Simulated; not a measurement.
Run report: Ga4As4C, geometry relaxation (part 1 of 3)

The run: geometry relaxation of Ga4As4C (slab, 9 atoms in the cell). Method and program: DFT PBE, scalar-relativistic, plane waves, PAW, PAW set soft_1, spin-polarised.

The structure derives from a Materials Project entry. The input holds or restrains some coordinates. Forces given for the steps count only the free coordinates.

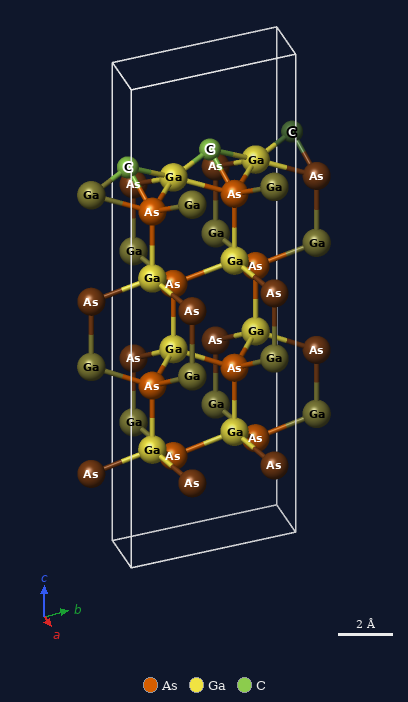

Fig. 1: The starting structure (ball-and-stick view of the 1 × 2 repeat of the cell, with the vacuum cut short, seen slightly off an axis; neighbours outside the cell are drawn fainter). An atom can appear more than once, as a periodic image.

### The input
```yaml
crystal:
  lattice:
    - [4.0495347743, 0.0, 0.0]
    - [-2.0247673871, 3.506999988, 0.0]
    - [0.0, 0.0, 26.3769493118]
  atoms:
    - { symbol: As, position: [0.3333333333, 0.6666666667, 0.1516475599] }
    - { symbol: Ga, position: [0.6666666667, 0.3333333333, 0.183479537] }
    - { symbol: As, position: [0.6666666667, 0.3333333333, 0.278149115] }
    - { symbol: Ga, position: [0.3333333333, 0.6666666667, 0.3099810921] }
    - { symbol: As, position: [0.3333333333, 0.6666666667, 0.40641236] }
    - { symbol: Ga, position: [0.6666666667, 0.3333333333, 0.4367072904] }
    - { symbol: As, position: [0.6666666667, 0.3333333333, 0.5355941008] }
    - { symbol: Ga, position: [0.3333333333, 0.6666666667, 0.5640132654] }
    - { symbol: C, position: [0.3333333333, 1.1111111111, 0.5935323889], spin: 2.0 }
basis:
  ecutwfc: 420
kpoints:
  mp_grid: { grid: [9, 9, 1] }
hamiltonian:
  xc: pbe
  pseudopotentials: { kind: paw, paw: { folder: soft_1 } }
scf:
  occupations: { method: gaussian, width: 0.05 }
output:
  forces: true
  eigenvalues: true
  populations: true
  write_density: true
  write_potential: true
  elf: true
  volumetric_format: npy
magnetization:
  spin_polarized: true
relax:
  adjacent_minimum: "off"
  f_tol: 0.025
  max_steps: 16
  constraints: [{ sites: [0, 1, 2, 3, 4, 5, 6, 7] }, { sites: [8], fix: xy }]
efield:
  axis: 3
  dipole_correction: true
  ramp_width: 0.04
```

Hardware: 4 threads of Intel Xeon (Granite Rapids), 32 GiB of memory available, shared host.

Launch command:
```bash
dft run input.yaml --threads 4 --pin off --max-ram 12288MiB --backend cpu --events-out ev --progress --plain --runs-dir out
```

### The program's output
```
Engine: dft, x86_64-unknown-linux-gnu
Pseudopotentials: kind: paw
Pseudopotential: As, paw, valence charge 15, recommended cutoff 420 eV (normal), [file]
Pseudopotential: Ga, paw, valence charge 13, recommended cutoff 420 eV (normal), [file]
Pseudopotential: C, paw, valence charge 4, recommended cutoff 420 eV (normal), [file]
Functional definition: PBE
  parameter kappa = 0.804
  parameter beta = 0.06672455060314922
  exchange = pbe_x(kappa = kappa, mu = beta*pi^2/3)
  correlation = pbe_c(beta = beta)
Crystal: 9 atoms, lattice volume = 374.598 Å³
Basis set: ecut = 420 eV, 7313 PW (Γ), exchange–correlation on 60×60×360 points (8 copies of the dense FFT grid, shifted against one another)
Bands: 71, of which v1, the nominal top of the filled ones, is band 58 counted from 1 (57 counted from 0)
Symmetry: 1 space group operations
k-points: 41 of 81 (time reversal used)
Non-local potential: As, projectors of the file, l = 0: 2, l = 1: 2, l = 2: 3, l = 3: 1
Non-local potential: Ga, projectors of the file, l = 0: 2, l = 1: 2, l = 2: 3, l = 3: 1
Non-local potential: C, projectors of the file, l = 0: 2, l = 1: 2, l = 2: 1
PAW form: soft (Blöchl's): semilocal exchange-correlation on the pseudo side does not see the compensation charge
PAW one-centre angular grid: As, 590 points (default); XC on 64 Gauss nodes
PAW one-centre angular grid: Ga, 590 points (default); XC on 64 Gauss nodes
PAW one-centre angular grid: C, 110 points (default); XC on 64 Gauss nodes
Initial density: superposition of atomic densities (neutral atoms: chi_scale 0, normalization atom)
Starting moments: Σ|m| = 2 μB on 1 of 9 sites
Initial wavefunctions: pseudopotential atomic-orbital guess
Functional: x = pbe(κ = 0.804, μ = 0.2195149727645171), c = pbe(β = 0.06672455060314922)
SCF iter   1: F=—  HF=-34804.867926 eV  |F-HF|=—  |Δ(HF+E_count)|=         —  Δρ=2.52e-2 (↑1.39e-2 ↓2.52e-2)  dr2=1.08e1  dr2_m=3.11e-1  M=0.950 μB ∫|m|=1.154 μB  β_m=0.30  ethr=3.10e-3  p=-0.000 e·Å  D=-3.86e-7 V/Å  ΔV_dip=0.00 eV  dr2_dipole=1.95e-1  V_vac-E_F(+/−)=6.57/6.57 eV  ⟨swp⟩=6.7  Hψ=23869  notcnv=0  defer=42
efield: sawtooth ramp at fractional position 0.8526 (placed from the atoms, in the widest stretch of the axis that holds none; the zero of the levels goes with the place), width 0.0400; the density the first Hamiltonian is built on has a dipole p = -0.000 e·Å; the dipole correction subtracts the counter field D = -3.86e-7 V/Å, which shifts the + side's vacuum level by +0.00 eV against the − side's; the planar-averaged density in the ramp window peaks in size at 1.7e-6 e/Å³
preconditioner: auto → LDOS  [metal: Δε(μ)=0.005 eV  Ē_g=13.527 eV  σ=0.050 eV  W_gap=0.05  n_scr=84 (ndim 8)  ℏωp=16.7 eV  f_vac=0.450  D(μ)=4.46/eV (n_scr^D=12)]
spin=Collinear: LDOS preconditioning applied to the charge; magnetization (m = ρ↑ − ρ↓) channel mixes plain (no charge-response kernel on spin).
SCF iter   2: F=—  HF=-34804.134194 eV  |F-HF|=—  |Δ(HF+E_count)|=   7.34e-1  Δρ=1.76e-2 (↑9.60e-3 ↓1.76e-2)  dr2=4.74e0  dr2_m=1.78e-1  M=0.820 μB ∫|m|=1.023 μB  β_m=0.30  ethr=3.10e-3  p=0.007 e·Å  D=3.22e-3 V/Å  ΔV_dip=-0.08 eV  dr2_dipole=5.24e-1  V_vac-E_F(+/−)=6.39/6.48 eV  ⟨swp⟩=2.7  Hψ=7612  notcnv=0  defer=567  κ⁻¹=1.0e0(r=1)
SCF iter   3: F=—  HF=-34803.769479 eV  |F-HF|=—  |Δ(HF+E_count)|=   3.65e-1  Δρ=8.98e-3 (↑6.21e-3 ↓8.98e-3)  dr2=4.57e-1  dr2_m=1.21e-1  M=0.698 μB ∫|m|=0.925 μB  β_m=0.30  ethr=3.10e-3  p=0.014 e·Å  D=6.78e-3 V/Å  ΔV_dip=-0.18 eV  dr2_dipole=2.71e-2  V_vac-E_F(+/−)=6.11/6.29 eV  ⟨swp⟩=2.9  Hψ=7030  notcnv=0  defer=567  κ⁻¹=1.9e-1(r=2)
SCF iter   4: F=—  HF=-34803.799554 eV  |F-HF|=—  |Δ(HF+E_count)|=   3.01e-2  Δρ=5.91e-3 (↑5.32e-3 ↓5.91e-3)  dr2=1.03e-1  dr2_m=8.60e-2  M=0.591 μB ∫|m|=0.857 μB  β_m=0.30  ethr=3.94e-4  p=0.017 e·Å  D=8.09e-3 V/Å  ΔV_dip=-0.21 eV  dr2_dipole=1.45e-3  V_vac-E_F(+/−)=5.97/6.18 eV  ⟨swp⟩=2.4  Hψ=7409  notcnv=0  defer=576  κ⁻¹=4.4e-3(r=3)
SCF iter   5: F=—  HF=-34803.841055 eV  |F-HF|=—  |Δ(HF+E_count)|=   4.15e-2  Δρ=4.82e-3 (↑4.82e-3 ↓3.89e-3)  dr2=1.06e-1  dr2_m=6.15e-2  M=0.499 μB ∫|m|=0.798 μB  β_m=0.30  ethr=8.86e-5  p=0.015 e·Å  D=7.46e-3 V/Å  ΔV_dip=-0.20 eV  dr2_dipole=6.61e-2  V_vac-E_F(+/−)=5.83/6.02 eV  ⟨swp⟩=2.1  Hψ=7670  notcnv=0  defer=573  κ⁻¹=2.7e-4(r=4)
SCF iter   6: F=—  HF=-34803.870163 eV  |F-HF|=—  |Δ(HF+E_count)|=   2.91e-2  Δρ=4.03e-3 (↑4.03e-3 ↓3.18e-3)  dr2=8.73e-2  dr2_m=4.27e-2  M=0.425 μB ∫|m|=0.775 μB  β_m=0.30  ethr=8.86e-5  p=0.011 e·Å  D=5.18e-3 V/Å  ΔV_dip=-0.14 eV  dr2_dipole=6.05e-2  V_vac-E_F(+/−)=5.82/5.95 eV  ⟨swp⟩=1.6  Hψ=5520  notcnv=0  defer=573  κ⁻¹=6.2e-5(r=5)
SCF iter   7: F=—  HF=-34803.888545 eV  |F-HF|=—  |Δ(HF+E_count)|=   1.84e-2  Δρ=3.39e-3 (↑3.39e-3 ↓2.56e-3)  dr2=7.64e-2  dr2_m=2.91e-2  M=0.365 μB ∫|m|=0.769 μB  β_m=0.30  ethr=7.52e-5  p=0.006 e·Å  D=2.88e-3 V/Å  ΔV_dip=-0.08 eV  dr2_dipole=5.78e-2  V_vac-E_F(+/−)=5.80/5.88 eV  ⟨swp⟩=1.3  Hψ=5289  notcnv=0  defer=573  κ⁻¹=3.6e-5(r=6)
SCF iter   8: F=—  HF=-34803.900705 eV  |F-HF|=—  |Δ(HF+E_count)|=   1.22e-2  Δρ=2.70e-3 (↑2.70e-3 ↓2.11e-3)  dr2=3.95e-2  dr2_m=1.93e-2  M=0.316 μB ∫|m|=0.779 μB  β_m=0.30  ethr=6.59e-5  p=0.003 e·Å  D=1.32e-3 V/Å  ΔV_dip=-0.03 eV  dr2_dipole=3.14e-2  V_vac-E_F(+/−)=5.80/5.83 eV  ⟨swp⟩=1.4  Hψ=5294  notcnv=0  defer=573  κ⁻¹=2.1e-5(r=7)
SCF iter   9: F=—  HF=-34803.909044 eV  |F-HF|=—  |Δ(HF+E_count)|=   8.34e-3  Δρ=2.08e-3 (↑2.08e-3 ↓1.83e-3)  dr2=4.40e-3  dr2_m=1.30e-2  M=0.267 μB ∫|m|=0.801 μB  β_m=0.62  ethr=3.40e-5  p=0.001 e·Å  D=3.50e-4 V/Å  ΔV_dip=-0.01 eV  dr2_dipole=3.38e-3  V_vac-E_F(+/−)=5.78/5.79 eV  ⟨swp⟩=1.5  Hψ=5442  notcnv=0  defer=573
Mixer restart at iter 9: flushing history
spin-set hold released at iteration 9 (site moments contracting): the magnetisation degrees of freedom join the quasi-Newton model from the next iteration; the mixer history was flushed
SCF iter  10: F=—  HF=-34803.921776 eV  |F-HF|=—  |Δ(HF+E_count)|=   1.27e-2  Δρ=1.47e-3 (↑1.47e-3 ↓1.36e-3)  dr2=2.38e-3  dr2_m=6.80e-3  M=0.161 μB ∫|m|=0.816 μB  β_m=0.65  ethr=3.79e-6  p=0.001 e·Å  D=5.72e-4 V/Å  ΔV_dip=-0.02 eV  dr2_dipole=1.48e-3  V_vac-E_F(+/−)=5.76/5.78 eV  ⟨swp⟩=2.0  Hψ=8197  notcnv=0  defer=574
density mixer auto → msr1: a metal under ldos (density of states about μ 0.66 of a free-electron gas's, 84 screened modes)
SCF iter  11: F=—  HF=-34803.929463 eV  |F-HF|=—  |Δ(HF+E_count)|=   7.69e-3  Δρ=1.17e-3 (↑1.13e-3 ↓1.17e-3)  dr2=2.34e-2  dr2_m=4.37e-3  M=0.076 μB ∫|m|=0.818 μB  β_m=0.82  ethr=2.05e-6  p=0.001 e·Å  D=4.98e-4 V/Å  ΔV_dip=-0.01 eV  dr2_dipole=1.95e-2  V_vac-E_F(+/−)=5.76/5.77 eV  ⟨swp⟩=2.0  Hψ=7401  notcnv=0  defer=574  recentre
SCF iter  12: F=—  HF=-34803.933390 eV  |F-HF|=—  |Δ(HF+E_count)|=   3.93e-3  Δρ=1.08e-3 (↑9.54e-4 ↓1.08e-3)  dr2=7.98e-2  dr2_m=2.95e-3  M=0.033 μB ∫|m|=0.833 μB  β_m=0.50  ethr=2.05e-6  p=0.002 e·Å  D=9.21e-4 V/Å  ΔV_dip=-0.02 eV  dr2_dipole=6.71e-2  V_vac-E_F(+/−)=5.74/5.76 eV  ⟨swp⟩=2.0  Hψ=6904  notcnv=0  defer=573
SCF iter  13: F=—  HF=-34803.939473 eV  |F-HF|=—  |Δ(HF+E_count)|=   6.08e-3  Δρ=4.91e-4 (↑3.85e-4 ↓4.91e-4)  dr2=3.64e-3  dr2_m=5.54e-4  M=-0.016 μB ∫|m|=0.721 μB  β_m=0.68  ethr=2.05e-6  p=-0.003 e·Å  D=-1.52e-3 V/Å  ΔV_dip=0.04 eV  dr2_dipole=2.72e-3  V_vac-E_F(+/−)=5.76/5.72 eV  ⟨swp⟩=2.3  Hψ=8667  notcnv=0  defer=570
SCF iter  14: F=—  HF=-34803.940686 eV  |F-HF|=—  |Δ(HF+E_count)|=   1.21e-3  Δρ=3.45e-4 (↑3.13e-4 ↓3.45e-4)  dr2=2.86e-4  dr2_m=3.54e-4  M=-0.050 μB ∫|m|=0.658 μB  β_m=0.84  ethr=2.05e-6  p=-0.005 e·Å  D=-2.24e-3 V/Å  ΔV_dip=0.06 eV  dr2_dipole=5.21e-5  V_vac-E_F(+/−)=5.77/5.71 eV  ⟨swp⟩=2.0  Hψ=9119  notcnv=0  defer=558
SCF iter  15: F=—  HF=-34803.941590 eV  |F-HF|=—  |Δ(HF+E_count)|=   9.04e-4  Δρ=3.60e-4 (↑3.60e-4 ↓1.82e-4)  dr2=4.25e-3  dr2_m=2.20e-4  M=-0.050 μB ∫|m|=0.620 μB  β_m=0.92  ethr=2.47e-7  p=-0.005 e·Å  D=-2.21e-3 V/Å  ΔV_dip=0.06 eV  dr2_dipole=3.41e-3  V_vac-E_F(+/−)=5.78/5.72 eV  ⟨swp⟩=2.0  Hψ=8494  notcnv=0  defer=558  recentre
SCF iter  16: F=—  HF=-34803.942441 eV  |F-HF|=—  |Δ(HF+E_count)|=   8.51e-4  Δρ=3.25e-4 (↑3.25e-4 ↓1.24e-4)  dr2=8.20e-3  dr2_m=1.11e-4  M=-0.078 μB ∫|m|=0.561 μB  β_m=0.95  ethr=2.47e-7  p=-0.004 e·Å  D=-2.11e-3 V/Å  ΔV_dip=0.06 eV  dr2_dipole=6.87e-3  V_vac-E_F(+/−)=5.78/5.72 eV  ⟨swp⟩=2.8  Hψ=8809  notcnv=0  defer=562
SCF iter  17: F=—  HF=-34803.942678 eV  |F-HF|=—  |Δ(HF+E_count)|=   2.37e-4  Δρ=1.58e-4 (↑1.58e-4 ↓1.08e-4)  dr2=1.37e-3  dr2_m=3.78e-5  M=-0.112 μB ∫|m|=0.521 μB  β_m=0.89  ethr=2.47e-7  p=-0.003 e·Å  D=-1.59e-3 V/Å  ΔV_dip=0.04 eV  dr2_dipole=1.11e-3  V_vac-E_F(+/−)=5.77/5.73 eV  ⟨swp⟩=2.7  Hψ=8762  notcnv=0  defer=563
SCF iter  18: F=—  HF=-34803.942714 eV  |F-HF|=—  |Δ(HF+E_count)|=   3.59e-5  Δρ=4.47e-5 (↑4.21e-5 ↓4.47e-5)  dr2=5.43e-5  dr2_m=2.94e-6  M=-0.120 μB ∫|m|=0.513 μB  β_m=0.85  ethr=2.47e-7  p=-0.002 e·Å  D=-1.09e-3 V/Å  ΔV_dip=0.03 eV  dr2_dipole=1.34e-8  V_vac-E_F(+/−)=5.77/5.74 eV  ⟨swp⟩=2.0  Hψ=8400  notcnv=0  defer=563
SCF iter  19: F=—  HF=-34803.942720 eV  |F-HF|=—  |Δ(HF+E_count)|=   6.33e-6  Δρ=2.99e-5 (↑2.46e-5 ↓2.99e-5)  dr2=1.76e-5  dr2_m=9.70e-7  M=-0.122 μB ∫|m|=0.508 μB  β_m=0.73  ethr=4.68e-8  p=-0.002 e·Å  D=-1.03e-3 V/Å  ΔV_dip=0.03 eV  dr2_dipole=9.18e-7  V_vac-E_F(+/−)=5.77/5.74 eV  ⟨swp⟩=2.0  Hψ=8454  notcnv=0  defer=563
SCF iter  20: F=—  HF=-34803.942721 eV  |F-HF|=—  |Δ(HF+E_count)|=   7.92e-7  Δρ=1.42e-5 (↑1.42e-5 ↓1.35e-5)  dr2=9.46e-6  dr2_m=2.11e-7  M=-0.124 μB ∫|m|=0.504 μB  β_m=0.64  ethr=1.35e-8  p=-0.002 e·Å  D=-1.04e-3 V/Å  ΔV_dip=0.03 eV  dr2_dipole=6.21e-6  V_vac-E_F(+/−)=5.77/5.74 eV  ⟨swp⟩=19.4  Hψ=60662  notcnv=0
SCF iter  21: F=—  HF=-34803.942721 eV  |F-HF|=—  |Δ(HF+E_count)|=   5.70e-9  Δρ=7.44e-6 (↑7.44e-6 ↓7.02e-6)  dr2=3.72e-6  dr2_m=7.53e-8  M=-0.125 μB ∫|m|=0.502 μB  β_m=0.60  ethr=8.16e-9  p=-0.002 e·Å  D=-1.01e-3 V/Å  ΔV_dip=0.03 eV  dr2_dipole=2.45e-6  V_vac-E_F(+/−)=5.77/5.74 eV  ⟨swp⟩=12.1  Hψ=49529  notcnv=0
SCF iter  22: F=—  HF=-34803.942721 eV  |F-HF|=—  |Δ(HF+E_count)|=   4.66e-8  Δρ=3.90e-6 (↑3.90e-6 ↓3.32e-6)  dr2=5.24e-7  dr2_m=3.32e-8  M=-0.126 μB ∫|m|=0.501 μB  β_m=0.73  ethr=3.21e-9  p=-0.002 e·Å  D=-9.88e-4 V/Å  ΔV_dip=0.03 eV  dr2_dipole=3.93e-7  V_vac-E_F(+/−)=5.77/5.74 eV  ⟨swp⟩=11.0  Hψ=41962  notcnv=0
SCF iter  23: F=-34803.942720 eV  HF=-34803.942721 eV  |F-HF|=4.57e-7  |Δ(HF+E_count)|=   9.26e-8  Δρ=2.37e-6 (↑2.37e-6 ↓1.68e-6)  dr2=2.59e-7  dr2_m=1.07e-8  M=-0.126 μB ∫|m|=0.501 μB  ethr=4.51e-10  p=-0.002 e·Å  D=-9.77e-4 V/Å  ΔV_dip=0.03 eV  dr2_dipole=2.34e-7  V_vac-E_F(+/−)=5.77/5.74 eV  ⟨swp⟩=9.6  Hψ=36412  notcnv=0
SCF 1 converged in 23 iterations: F = -34803.942720 eV  dr2 = 2.59e-7
  greatest PAW one-centre occupation: 0.999 electrons in one spin orbital (limit 2), on the As atom at site 6 (counted from 0), in its partial waves of l = 2
relax step   1: F+E_penalty+E_count = -34803.94272047 eV  Δ(F+E_penalty+E_count) = +0.000e0 eV  max|allowed force component| = 1.880e-1 eV/Å  Δτ_max = 0.0000 Å  (23 SCF iters, dr2 threshold 1.56e-5 eV, accepted)
Initial density: handed on by an earlier stage of this run
Starting moments: Σ|m| = 2 μB on 1 of 9 sites; this step starts from the density that it was given
Initial wavefunctions: those handed on with the density
iter 1 solved again at ethr=3.88e-6 eV; its pass at ethr=3.10e-3 eV (dr2=4.50e-3 eV) is discarded
```

Time and hardware: the PBE relaxation behind this (9 atoms in its input) took 3.9 min (wall time) on 4 threads of Intel Xeon 6975P-C (Granite Rapids). The machine was shared, and the program was a development build.
